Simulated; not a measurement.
# EuPdH₃: magnetic order against temperature

EuPdH₃, cubic, space group Pm3̄m (No. 221), with a = 3.800 Å. Classical Heisenberg spins (512 of them), simulated by Monte Carlo with exchange couplings computed with PBE with a Hubbard term (U − J = 6.0 eV on Eu, a chosen value on which the result depends).

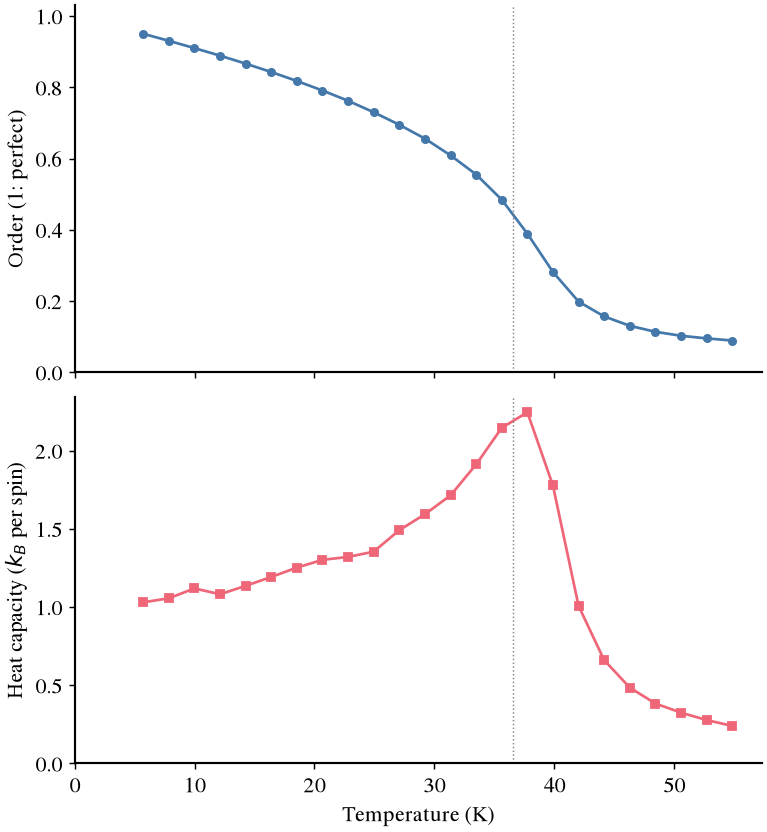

The heat capacity peaks near 37 K, where the ferromagnetic order breaks down. Mean-field theory with the same couplings puts the transition at 49 K, about 30 % higher, because it leaves out the fluctuations of neighbouring spins. Couplings and temperature belong to the order that was computed; the real material may order differently. Above the peak a little order remains because the simulated piece of crystal is finite, and the scatter of the points is statistical. Towards low temperature the heat capacity tends to one k_B per spin, not to zero: the spins are classical vectors.

Cost of the run (SCF, exchange couplings and bands, from a saved state, PBE+U, spin-polarised, EuH3Pd, 5 atoms, k-mesh 10×10×10, cutoff 420 eV): 3.7 min of wall time on 4 threads of Arm Neoverse V2, shared host. The earlier runs whose files it reads are not counted.
